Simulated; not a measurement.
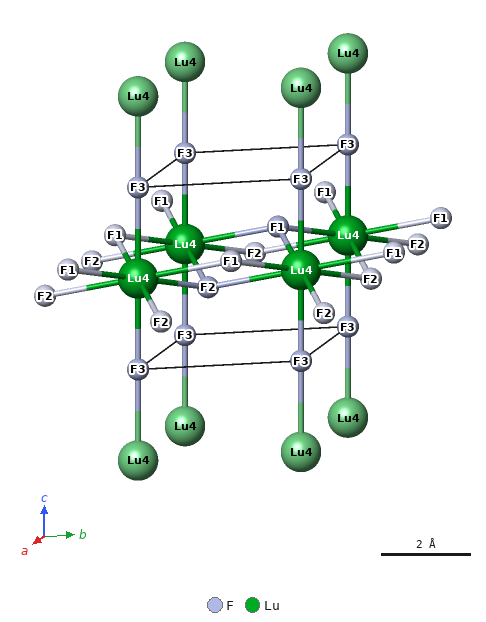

Fig. 1: The structure (ball-and-stick view of the cell of the calculation, seen slightly off an axis; neighbours outside the cell are drawn fainter; atoms are numbered from 1 in the order of the input).

## Single-point calculation, with input and output: LuF3

System: LuF3 (4 atoms in the cell).
Method: DFT, PBE, plane waves, PAW, no spin polarisation.

The structure derives from a Materials Project entry. Figures and captions count atoms from 1; the log counts them from 0 in places.

**The input**
```yaml
crystal:
  lattice:
    - [3.806150272145, -4.987242960615e-11, -7.823326524563e-34]
    - [-1.903075136029, 3.296222826323, 6.17006309964e-34]
    - [-8.625571616412e-34, 2.875190538804e-34, 4.228737510268]
  atoms:
    - { symbol: F, position: [0.3333333333333, 0.6666666666667, 0.6270647787327] }
    - { symbol: F, position: [0.6666666666667, 0.3333333333333, 0.3729352212673] }
    - { symbol: F, position: [1.4860463797e-34, 3.065734999417e-35, 4.118046071574e-84] }
    - { symbol: Lu, position: [8.94279483516e-35, 2.731843069941e-36, 0.5] }
basis:
  ecutwfc: 420
  ecutrho_ratio: 4
kpoints:
  mp_grid: { grid: [8, 8, 6] }
hamiltonian:
  xc: pbe
scf:
  occupations: { method: gaussian, width: 0.05 }
  convergence: { dr2_threshold: 1.0e-11 }
output:
  forces: true
  stress: true
```

Launch command:
```bash
dft run input.yaml --threads 4 --pin off --max-ram 6144MiB --backend cpu --events-out ev --progress --plain --runs-dir out
```

**Output**
```
Engine: dft, aarch64-unknown-linux-gnu
Pseudopotentials: kind: paw
Pseudopotential: F, paw, valence charge 7, recommended cutoff 420 eV (normal), F.paw
Pseudopotential: Lu, paw, valence charge 25, recommended cutoff 420 eV (normal), Lu.paw
Functional definition: PBE
  parameter kappa = 0.804
  parameter beta = 0.06672455060314922
  exchange = pbe_x(kappa = kappa, mu = beta*pi^2/3)
  correlation = pbe_c(beta = beta)
Crystal: 4 atoms, lattice volume = 53.053 Å³
Basis set: ecut = 420 eV, 1011 PW (Γ), exchange–correlation on 54×54×60 points (8 copies of the dense FFT grid, shifted against one another)
Bands: 27, of which v1, the nominal top of the filled ones, is band 23 counted from 1 (22 counted from 0)
Symmetry: 12 space group operations
Space group: P-3m1 (ITA 164), of the structure as read, at distance tolerance 3.8e-5 Å
k-points: 50 of 384
Non-local potential: F, projectors of the file, l = 0: 2, l = 1: 2, l = 2: 1
Non-local potential: Lu, projectors of the file, l = 0: 3, l = 1: 2, l = 2: 2, l = 3: 3
PAW form: soft (Blöchl's): semilocal exchange-correlation on the pseudo side does not see the compensation charge
PAW one-centre angular grid: F, 110 points (default); XC on 64 Gauss nodes
PAW one-centre angular grid: Lu, 590 points (default); XC on 64 Gauss nodes
Initial density: superposition of atomic densities (neutral atoms: chi_scale 0, normalization atom), corrected by the library's trained network
Initial wavefunctions: pseudopotential atomic-orbital guess
Functional: x = pbe(κ = 0.804, μ = 0.2195149727645171), c = pbe(β = 0.06672455060314922)
SCF iter   1: F=—  HF=-17165.005341 eV  |F-HF|=—  |Δ(HF+E_count)|=         —  Δρ=1.49e-3  dr2=3.55e-4  ethr=1.77e-3  ⟨swp⟩=5.5  Hψ=6795  notcnv=0
preconditioner: auto → Resta (q_TF=auto, 2.664 Å⁻¹)  ε∞=5.3  [insulator: Δε(μ)=6.845 eV  Ē_g=16.240 eV  σ=0.050 eV  W_gap=1.00  n_scr=20 (ndim 8)  ℏωp=33.8 eV  f_vac=0.219  D(μ)=0.00/eV (n_scr^D=0)  ε∞_Penn≈5.3]
SCF iter   2: F=—  HF=-17165.002495 eV  |F-HF|=—  |Δ(HF+E_count)|=   2.85e-3  Δρ=7.84e-4  dr2=1.00e-4  ethr=7.72e-7  ⟨swp⟩=4.1  Hψ=4639  notcnv=0
SCF iter   3: F=—  HF=-17165.002509 eV  |F-HF|=—  |Δ(HF+E_count)|=   1.38e-5  Δρ=4.16e-4  dr2=4.06e-5  ethr=2.18e-7  ⟨swp⟩=2.1  Hψ=2286  notcnv=0
SCF iter   4: F=—  HF=-17165.002061 eV  |F-HF|=—  |Δ(HF+E_count)|=   4.48e-4  Δρ=1.54e-4  dr2=1.06e-5  ethr=8.82e-8  ⟨swp⟩=2.3  Hψ=2739  notcnv=0
SCF iter   5: F=—  HF=-17165.002067 eV  |F-HF|=—  |Δ(HF+E_count)|=   5.89e-6  Δρ=7.16e-5  dr2=2.50e-6  ethr=2.29e-8  ⟨swp⟩=3.1  Hψ=3470  notcnv=0
SCF iter   6: F=—  HF=-17165.002070 eV  |F-HF|=—  |Δ(HF+E_count)|=   3.04e-6  Δρ=3.93e-5  dr2=8.78e-7  ethr=5.43e-9  ⟨swp⟩=2.3  Hψ=2136  notcnv=0
SCF iter   7: F=—  HF=-17165.002070 eV  |F-HF|=—  |Δ(HF+E_count)|=   7.04e-7  Δρ=8.16e-6  dr2=4.40e-8  ethr=1.91e-9  ⟨swp⟩=2.4  Hψ=2530  notcnv=0
SCF iter   8: F=—  HF=-17165.002071 eV  |F-HF|=—  |Δ(HF+E_count)|=   3.90e-8  Δρ=5.42e-6  dr2=9.16e-9  ethr=9.57e-11  ⟨swp⟩=2.7  Hψ=2636  notcnv=0
SCF iter   9: F=—  HF=-17165.002071 eV  |F-HF|=—  |Δ(HF+E_count)|=  3.71e-10  Δρ=1.78e-6  dr2=9.71e-10  ethr=1.99e-11  ⟨swp⟩=2.2  Hψ=2485  notcnv=0
SCF iter  10: F=—  HF=-17165.002071 eV  |F-HF|=—  |Δ(HF+E_count)|=  2.73e-10  Δρ=7.67e-7  dr2=1.72e-10  ethr=2.11e-12  ⟨swp⟩=3.0  Hψ=2915  notcnv=0
SCF iter  11: F=—  HF=-17165.002071 eV  |F-HF|=—  |Δ(HF+E_count)|=  2.18e-11  Δρ=1.47e-7  dr2=1.03e-11  ethr=1.00e-12  ⟨swp⟩=2.0  Hψ=2078  notcnv=0
SCF iter  12: F=-17165.002071 eV  HF=-17165.002071 eV  |F-HF|=7.28e-12  |Δ(HF+E_count)|=  1.82e-11  Δρ=7.80e-8  dr2=2.01e-12  ethr=1.00e-12  ⟨swp⟩=7.9  Hψ=9147  notcnv=0
SCF 1 converged in 12 iterations: F = -17165.002071 eV  dr2 = 2.01e-12
  greatest PAW one-centre occupation: 0.998 electrons in one spin orbital (limit 2), on the Lu atom at site 3 (counted from 0), in its partial waves of l = 3
```

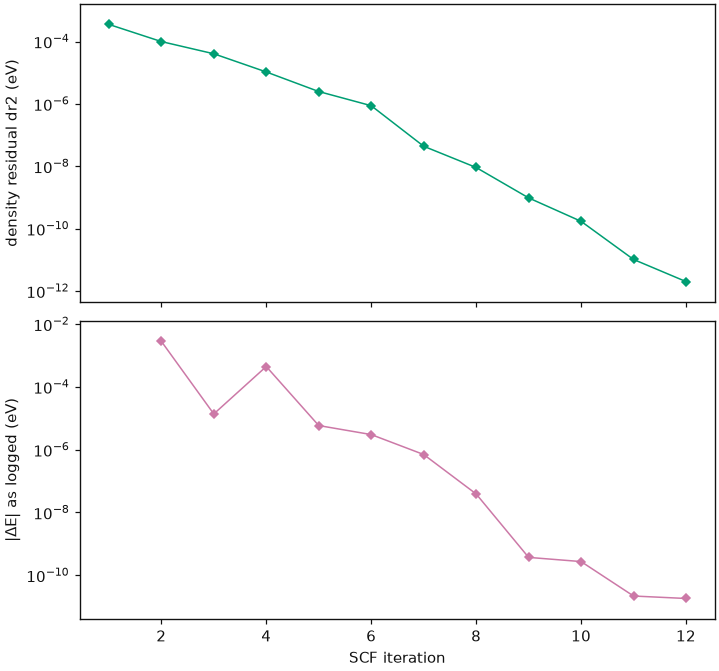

Fig. 2: Convergence of the self-consistent field: density residual dr2 and size of the energy change against the SCF iteration. The residual falls at every step.

```
SCF converged after 12 iterations
Free energy (F): -17165.002071 eV
Harris-Foulkes:  -17165.002071 eV  (|F-HF|=7.28e-12)
Internal energy: -17165.002071 eV  (E = F + TS)
E sigma→0 (E₀):  -17165.002071 eV
Fermi energy:    9.684503 eV
--- Per-component energies (eV) ---
  E_band       = -134.324457
  E_kinetic    = 1040.662883
  E_local      = -9123.975533  (includes V_loc(G=0)·N_el)
  E_nonlocal   = 798.635467
  E_hartree    = 3781.251194
  E_xc         = -459.141795
  E_vxc        = -567.182685  (∫ρ·V_xc dr)
  E_paw        = -7976.321105  (= ΣΔE_a)
  E_vpaw       = 155.026886  (= ΣTr[D̂ρ^β])
  E_aug_tail   = 0.006165  (compensation charges beyond the density's cutoff)
  E_ewald      = -5226.119346
  E_smearing   = -0.000000  (= −TS)
  E_closure    = 0.000000  (closes the sum)
  Σ components = -17165.002071   (vs F -17165.002071, Δ=0.00e0)
--- Forces (eV/Å), atoms counted from 1 ---
  atom   1  F      0.00000000     0.00000000    -0.01236582
  atom   2  F      0.00000000    -0.00000000     0.01236582
  atom   3  F      0.00000000     0.00000000     0.00000000
  atom   4  Lu    -0.00000000    -0.00000000     0.00000000
  max |Σ_I F_I| component: 4.63e-18 eV/Å
--- Stress (GPa, compression-positive) ---
        7.847398       0.000000       0.000000
       -0.000000       7.847398      -0.000000
        0.000000      -0.000000       7.843313
  P = ⅓ Tr σ = 7.8460 GPa (78.460 kbar)
```

**Results in brief**

```tsv
quantity	value
outcome	converged
space group (tolerance 0.01 Å)	P-3m1 (164)
electrons treated	46
free energy	−17165.0021 eV
Fermi energy	9.685 eV
pressure	7.85 GPa
largest force (length of the vector)	0.012 eV/Å
hardware	4 threads of Arm Neoverse V1, 24 GiB of memory available, shared host
wall time	1.8 s (CPU time 6.4 s)
peak memory	0.38 GiB
```

Settings chosen away from the usual ones: scf.convergence.dr2_threshold = 1e-11. The cell is under a pressure of 7.8 GPa at this level, so it is not at its equilibrium volume.
